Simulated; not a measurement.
# MoSe$_{2}$: what the fields show

Input

```
crystal:
  lattice:
    - [1.6412563335, 0.9475797859, 6.3307523072]
    - [-1.6412563335, 0.9475797859, 6.3307523072]
    - [0.0, -1.8951595719, 6.3307523072]
  atoms:
    - { symbol: Mo, position: [0.6668513423, 0.6668513423, 0.6668513423] }
    - { symbol: Se, position: [0.2454808492, 0.2454808492, 0.2454808492] }
    - { symbol: Se, position: [0.4214344753, 0.4214344753, 0.4214344753] }
basis:
  ecutwfc: 420
kpoints:
  mp_grid: { grid: [9, 9, 9] }
hamiltonian:
  xc: pbe
  dispersion: d3bj
scf:
  occupations: { method: gaussian, width: 0.05 }
output:
  forces: true
  stress: true
  eigenvalues: true
  write_density: true
  write_potential: true
  elf: true
  volumetric_format: npy
```

Run with:

```sh
dft run input.yaml --threads 1 --pin off --max-ram 2048MiB --backend cpu --events-out ev --progress --plain --runs-dir out
```

Below, planes, directions and counts refer to the conventional cell (a = 3.28 Å, b = 3.28 Å, c = 18.99 Å, α = 90.00°, β = 90.00°, γ = 120.00°).

Space group R3m; computed without spin polarisation.

Method: DFT PBE+D3(BJ), scalar-relativistic, plane waves, PAW.

Core electrons are frozen (PAW), and the valence fields are smoothed inside the atomic spheres.

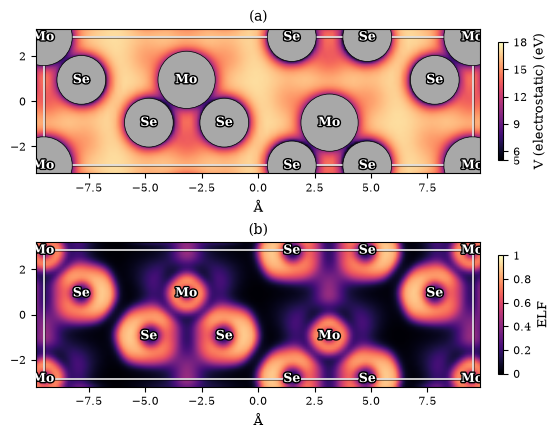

Figure 1. (a) electrostatic potential energy of an electron; (b) electron localisation function on the (110) plane of the conventional cell. Grey discs cover the atomic cores in the potential map.

Question: Read the bonding off the picture.

Answer: Atoms in the plane: Mo and Se.
Mo–Se (2.53 Å): the ELF is about 0.50 at the midpoint.
The features right at Mo lie inside the PAW spheres, where the map follows smoothed inner orbitals and isn't to be read closely.
Outside the cores the potential energy rises away from the atoms and is highest about 2.4 Å from the nearest atoms; its zero is arbitrary.

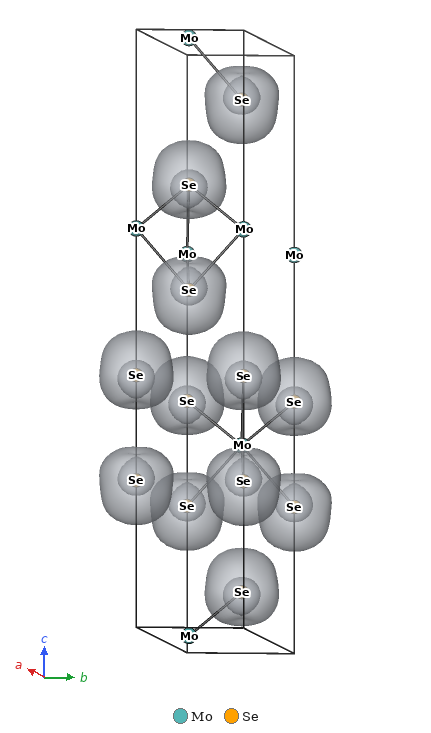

Figure 2. Isosurface of the electron localisation function at 0.65 (grey), seen at an oblique angle. Core shells and regions of very low density are left out. Sticks mark near contacts.

Question: What do the ELF domains correspond to?

Answer: The surface consists of six regions wrapped around Se (the valence shell of each), counted in one cell of 9 atoms. Any copies at cell faces, edges or corners count once.

Question: Does the calculation make it a metal, or give it a gap?

Answer: It is gapped, with a Kohn–Sham gap of 0.85 eV on the k-point mesh, an upper bound to the gap of this method.

Run time: the PBE+D3(BJ) single point behind this (3 atoms in its input) took 8.8 s on one thread of Intel Xeon 6975P-C (Granite Rapids), with a peak memory of 0.45 GiB. The host was shared with other jobs. The program was a development build.
